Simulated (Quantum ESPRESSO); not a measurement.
# Magnetic state of CrSBr from several starts

Wanted: the moments of CrSBr and the energy of each order that was tried.

Calculated with Quantum ESPRESSO 7.5; LDA with U = 3.5 eV on Cr d (ortho-atomic projectors); plane waves with GBRV 1.5 LDA potentials, no spin-orbit coupling.

**What experiment says.**

For CrSBr, orthorhombic FeOCl-type (ground CVT-grown single crystals, 1.8 K), “Dynamic Magnetic Crossover at the Origin of the Hidden-Order in van der Waals Antiferromagnet CrSBr” (2022, arxiv:2203.11785) gives, by neutron powder diffraction, Rietveld: moment (ordered moment per Cr) 3.09 ± 0.01 μB.

### Step 1. The structure

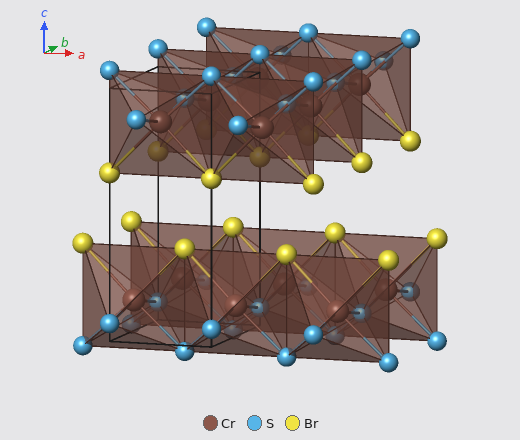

The cell as given, slightly off an axis (chromium brown, sulfur blue, bromine yellow). 2×2×1 cells are drawn. Some periodic images of atoms are drawn too.

The cell comes from Materials Project 2023-11-01, a database of computed structures, and need not be the stable phase.

### Step 2. Run 1 (ferro ++)

The signs are those of the starting moments on the seeded atoms, the atoms that are given a moment.

Contents of pw.in:

```
&CONTROL
  calculation = 'scf'
  prefix = 'pwscf'
  outdir = './tmp'
  pseudo_dir = './pseudo'
  disk_io = 'nowf'
/
&SYSTEM
  ibrav = 0
  celldm(1) = 8
  nat = 6
  ntyp = 3
  ecutwfc = 40
  ecutrho = 280
  nbnd = 40
  occupations = 'smearing'
  smearing = 'fd'
  degauss = 0.00367493
  nspin = 2
  starting_magnetization(1) = 0.2143
  starting_magnetization(2) = 0
  starting_magnetization(3) = 0
/
&ELECTRONS
  conv_thr = 1.2d-08
  electron_maxstep = 150
  mixing_beta = 0.3
/
ATOMIC_SPECIES
Cr     51.9961 cr_lda_v1.5.uspp.F.UPF
S      32.0600 s_lda_v1.4.uspp.F.UPF
Br     79.9040 br_lda_v1.4.uspp.F.UPF
CELL_PARAMETERS alat
   0.8363115576062    0.0000000000000    0.0000000000000
   0.0000000000000    1.1233174237334    0.0000000000000
   0.0000000000000    0.0000000000000    1.9828051400013
ATOMIC_POSITIONS crystal
Cr      0.5000000000    0.0000000000    0.8787434000
Cr      0.0000000000    0.5000000000    0.1212566000
S       0.5000000000    0.5000000000    0.9295014300
S       0.0000000000    0.0000000000    0.0704985700
Br      0.0000000000    0.0000000000    0.6659578600
Br      0.5000000000    0.5000000000    0.3340421400
K_POINTS automatic
6 6 6 0 0 0
HUBBARD {ortho-atomic}
U Cr-3d 3.5000
```

On the command line:

```bash
$ OMP_NUM_THREADS=1 mpirun -n 4 pw.x -nk 4 -in pw.in > pw.out
```

The log of the run:

```text
Program PWSCF v.7.5 starts

     Message from routine setup:
     using ibrav=0 with symmetry is DISCOURAGED, use correct ibrav instead

     K-points division:     npool     =       4
     Subspace diagonalization in iterative solution of the eigenvalue problem:

     G-vector sticks info
     --------------------
     sticks:   dense  smooth     PW     G-vecs:    dense   smooth      PW
     Sum        1329     771    233                75421    32697    5423

     Using Slab Decomposition

     bravais-lattice index     =            0
     lattice parameter (alat)  =       8.0000  a.u.
     unit-cell volume          =     953.7193 (a.u.)^3
     number of atoms/cell      =            6
     number of atomic types    =            3
     number of electrons       =        54.00
     number of Kohn-Sham states=           40
     kinetic-energy cutoff     =      40.0000  Ry
     charge density cutoff     =     280.0000  Ry
     scf convergence threshold =      1.2E-08
     mixing beta               =       0.3000
     number of iterations used =            8  plain     mixing
     Exchange-correlation=  SLA  PZ   NOGX NOGC
                           (   1   1   0   0   0   0   0)
     Hubbard projectors: ortho-atomic
     Hubbard parameters of DFT+U (Dudarev formulation) in eV:
     U(Cr-3d) =  3.5000

     Internal variables: lda_plus_u =T, lda_plus_u_kind = 0

     Internal variables: orbital_resolved =F, hub_pot_fix =F, apply_U = F

     celldm(1)=   8.000000  celldm(2)=   0.000000  celldm(3)=   0.000000
     celldm(4)=   0.000000  celldm(5)=   0.000000  celldm(6)=   0.000000

     crystal axes: (cart. coord. in units of alat)
               a(1) = (   0.836312   0.000000   0.000000 )
               a(2) = (   0.000000   1.123317   0.000000 )
               a(3) = (   0.000000   0.000000   1.982805 )

     reciprocal axes: (cart. coord. in units 2 pi/alat)
               b(1) = (  1.195727  0.000000  0.000000 )
               b(2) = (  0.000000  0.890220  0.000000 )
               b(3) = (  0.000000  0.000000  0.504336 )

     PseudoPot. # 1 for Cr read from file:
     cr_lda_v1.5.uspp.F.UPF
     Pseudo is Ultrasoft + core correction, Zval = 14.0
     Generated by new atomic code, or converted to UPF format
     Using radial grid of  857 points,  6 beta functions with:
                l(1) =   0
                l(2) =   0
                l(3) =   1
                l(4) =   1
                l(5) =   2
                l(6) =   2
     Q(r) pseudized with  8 coefficients,  rinner =    0.950   0.950   0.950
                                                       0.950   0.950

     PseudoPot. # 2 for S  read from file:
     s_lda_v1.4.uspp.F.UPF
     Pseudo is Ultrasoft + core correction, Zval =  6.0
     Generated by new atomic code, or converted to UPF format
     Using radial grid of  907 points,  6 beta functions with:
                l(1) =   0
                l(2) =   0
                l(3) =   1
                l(4) =   1
                l(5) =   2
                l(6) =   2
     Q(r) pseudized with  8 coefficients,  rinner =    1.300   1.300   1.300
                                                       1.300   1.300

     PseudoPot. # 3 for Br read from file:
     br_lda_v1.4.uspp.F.UPF
     Pseudo is Ultrasoft + core correction, Zval =  7.0
     Generated by new atomic code, or converted to UPF format
     Using radial grid of  879 points,  6 beta functions with:
                l(1) =   0
                l(2) =   0
                l(3) =   1
                l(4) =   1
                l(5) =   2
                l(6) =   2
     Q(r) pseudized with  8 coefficients,  rinner =    1.100   1.100   1.100
                                                       1.100   1.100

     atomic species   valence    mass     pseudopotential
     Cr               14.00    51.99610     Cr( 1.00)
     S                 6.00    32.06000     S ( 1.00)
     Br                7.00    79.90400     Br( 1.00)

     Starting magnetic structure
     atomic species   magnetization
     Cr              0.214
     S               0.000
     Br              0.000

      8 Sym. Ops., with inversion, found ( 4 have fractional translation)

   Cartesian axes

     site n.     atom                  positions (alat units)
         1        Cr     tau(   1) = (   0.4181558   0.0000000   1.7423769  )
         2        Cr     tau(   2) = (   0.0000000   0.5616587   0.2404282  )
         3        S      tau(   3) = (   0.4181558   0.5616587   1.8430202  )
         4        S      tau(   4) = (   0.0000000   0.0000000   0.1397849  )
         5        Br     tau(   5) = (   0.0000000   0.0000000   1.3204647  )
         6        Br     tau(   6) = (   0.4181558   0.5616587   0.6623405  )

     number of k points=    64  Fermi-Dirac smearing, width (Ry)=  0.0037
                       cart. coord. in units 2pi/alat
        k(    1) = (   0.0000000   0.0000000   0.0000000), wk =   0.0046296
        k(    2) = (   0.0000000   0.0000000   0.0840560), wk =   0.0092593
        k(    3) = (   0.0000000   0.0000000   0.1681120), wk =   0.0092593
        k(    4) = (   0.0000000   0.0000000  -0.2521680), wk =   0.0046296
        k(    5) = (   0.0000000   0.1483701   0.0000000), wk =   0.0092593
        [... 59 further k-points ...]

     Dense  grid:    75421 G-vectors     FFT dimensions: (  36,  48,  90)

     Smooth grid:    32697 G-vectors     FFT dimensions: (  30,  40,  64)

     Check: negative core charge=   -0.000003
     Generating pointlists ...
     new r_m :   0.2331 (alat units)  1.8651 (a.u.) for type    1
     new r_m :   0.2331 (alat units)  1.8651 (a.u.) for type    2
     new r_m :   0.2450 (alat units)  1.9603 (a.u.) for type    3

     Initial potential from superposition of free atoms

     starting charge      51.9999, renormalised to      54.0000

     negative rho (up, down):  1.770E-03 1.140E-03

     STARTING HUBBARD OCCUPATIONS:

     =================== HUBBARD OCCUPATIONS ===================
     ------------------------ ATOM    1 ------------------------
     Tr[ns(  1)] (up, down, total) =   3.40000  0.00000  3.40000
     Atomic magnetic moment for atom   1 =   3.40000
     [... lines left out ...]
     ------------------------ ATOM    2 ------------------------
     Tr[ns(  2)] (up, down, total) =   3.40000  0.00000  3.40000
     Atomic magnetic moment for atom   2 =   3.40000
     [... lines left out ...]
     Number of occupied Hubbard levels =    6.8000

     Atomic wfc used for Hubbard projectors are orthogonalized

     Starting wfcs are   36 randomized atomic wfcs +    4 random wfcs

     Self-consistent Calculation

     iteration #  1     ecut=    40.00 Ry     beta= 0.30
     Davidson diagonalization with overlap
     ethr =  1.00E-02,  avg # of iterations =  5.6

     =================== HUBBARD OCCUPATIONS ===================
     ------------------------ ATOM    1 ------------------------
     Tr[ns(  1)] (up, down, total) =   3.59610  0.39803  3.99413
     Atomic magnetic moment for atom   1 =   3.19807
     [... lines left out ...]
     ------------------------ ATOM    2 ------------------------
     Tr[ns(  2)] (up, down, total) =   3.59610  0.39803  3.99413
     Atomic magnetic moment for atom   2 =   3.19807
     [... lines left out ...]
     Number of occupied Hubbard levels =    7.9883

     negative rho (up, down):  9.220E-04 2.114E-03

     total energy              =    -491.99639162 Ry
     estimated scf accuracy    <       1.18235122 Ry

     total magnetization       =     6.00 Bohr mag/cell
     absolute magnetization    =     6.89 Bohr mag/cell

     iteration #  2     ecut=    40.00 Ry     beta= 0.30
     Davidson diagonalization with overlap
     ethr =  2.19E-03,  avg # of iterations =  2.2

     negative rho (up, down):  1.278E-04 2.678E-03

     total energy              =    -492.23830324 Ry
     estimated scf accuracy    <       0.10106309 Ry

     total magnetization       =     6.00 Bohr mag/cell
     absolute magnetization    =     7.17 Bohr mag/cell

     iteration #  3     ecut=    40.00 Ry     beta= 0.30
     Davidson diagonalization with overlap
     ethr =  1.87E-04,  avg # of iterations =  6.9

     negative rho (up, down):  0.000E+00 3.978E-03

     total energy              =    -492.25313462 Ry
     estimated scf accuracy    <       0.03256082 Ry

     total magnetization       =     6.00 Bohr mag/cell
     absolute magnetization    =     7.13 Bohr mag/cell

     [... further iterations left out ...]

     iteration # 10     ecut=    40.00 Ry     beta= 0.30
     Davidson diagonalization with overlap
     ethr =  7.49E-09,  avg # of iterations =  1.9

     negative rho (up, down):  0.000E+00 5.632E-03

     total energy              =    -492.26031984 Ry
     estimated scf accuracy    <       0.00000045 Ry

     total magnetization       =     6.00 Bohr mag/cell
     absolute magnetization    =     7.32 Bohr mag/cell

     iteration # 11     ecut=    40.00 Ry     beta= 0.30
     Davidson diagonalization with overlap
     ethr =  8.32E-10,  avg # of iterations =  3.9

     negative rho (up, down):  0.000E+00 5.634E-03

     total energy              =    -492.26032008 Ry
     estimated scf accuracy    <       0.00000018 Ry

     total magnetization       =     6.00 Bohr mag/cell
     absolute magnetization    =     7.32 Bohr mag/cell

     iteration # 12     ecut=    40.00 Ry     beta= 0.30
     Davidson diagonalization with overlap
     ethr =  3.31E-10,  avg # of iterations =  2.0

     negative rho (up, down):  0.000E+00 5.634E-03

     total energy              =    -492.26032013 Ry
     estimated scf accuracy    <       0.00000002 Ry

     total magnetization       =     6.00 Bohr mag/cell
     absolute magnetization    =     7.32 Bohr mag/cell

     iteration # 13     ecut=    40.00 Ry     beta= 0.30
     Davidson diagonalization with overlap
     ethr =  3.76E-11,  avg # of iterations =  2.9

     negative rho (up, down):  0.000E+00 5.635E-03

     Magnetic moment per site  (integrated on atomic sphere of radius R)
     atom   1 (R=0.233)  charge= 11.8400  magn=  2.9313
     atom   2 (R=0.233)  charge= 11.8400  magn=  2.9313
     atom   3 (R=0.233)  charge=  4.1048  magn= -0.1939
     atom   4 (R=0.233)  charge=  4.1048  magn= -0.1939
     atom   5 (R=0.245)  charge=  4.7544  magn= -0.0520
     atom   6 (R=0.245)  charge=  4.7544  magn= -0.0520

     End of self-consistent calculation

     =================== HUBBARD OCCUPATIONS ===================
     ------------------------ ATOM    1 ------------------------
     Tr[ns(  1)] (up, down, total) =   3.85965  0.53535  4.39500
     Atomic magnetic moment for atom   1 =   3.32430
     [... lines left out ...]
     ------------------------ ATOM    2 ------------------------
     Tr[ns(  2)] (up, down, total) =   3.85965  0.53535  4.39500
     Atomic magnetic moment for atom   2 =   3.32430
     [... lines left out ...]
     Number of occupied Hubbard levels =    8.7900

     Number of k-points >= 100: set verbosity='high' to print the bands.

     the Fermi energy is     5.1401 ev

!    total energy              =    -492.26032015 Ry
     estimated scf accuracy    <          4.8E-09 Ry
     smearing contrib. (-TS)   =      -0.00000787 Ry
     internal energy E=F+TS    =    -492.26031227 Ry

     The total energy is F=E-TS. E is the sum of the following terms:
     one-electron contribution =    -396.41800179 Ry
     hartree contribution      =     213.21383259 Ry
     xc contribution           =    -112.98424528 Ry
     ewald contribution        =    -196.33329426 Ry
     Hubbard energy            =       0.26139647 Ry

     total magnetization       =     6.00 Bohr mag/cell
     absolute magnetization    =     7.32 Bohr mag/cell

     convergence has been achieved in  13 iterations

=------------------------------------------------------------------------------=
   JOB DONE.
=------------------------------------------------------------------------------=
```

The job ended after 2.5 min (4 MPI ranks of Intel Xeon Platinum 8375C at 2.90GHz (Ice Lake), shared host; peak memory 1 GiB; 10 min of CPU time).

Spin moment in the atom's sphere by atom:

```csv
atom,spin moment in the atom's sphere (μB)
Cr1,2.93
Cr2,2.93
S3,-0.19
S4,-0.19
Br5,-0.05
Br6,-0.05
```

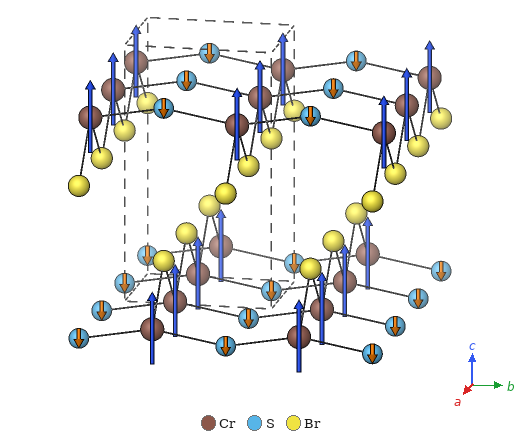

Spin moment in the atom's sphere as arrows, the longest 2.93 μB. Up and down stand for the sign. Arrows give size and sign along the axis of quantisation, drawn up and down the page. Each arrow also spans its atom, so small moments look longer than they are. The two directions have two colours. 3×2×1 cells are drawn. Some periodic images of atoms are drawn too.

This step gave:

```
smearing term TS       : 1.07e-4 eV
magnetization          : 6 μB
absolute magnetization : 7.322 μB
final state            : ferromagnetic
```

(Continued in part 2 of 2.)

[Logs and program files are shortened in this print: banners, set-up blocks, solver, clock and traceback lines can be left out without a mark of their own.]

[Logs are printed without paths, hosts, clocks, repeated set-up lines and the standing remarks that a program may print on its own settings, such as how far it seeks lower states.]

[Hosts, paths, dates, database ids (printed as entryN), source tags and the programs' standing remarks are cut or masked in the printed files.]

[Where a cell is said to come from a database of computed structures, the database is the Materials Project.]
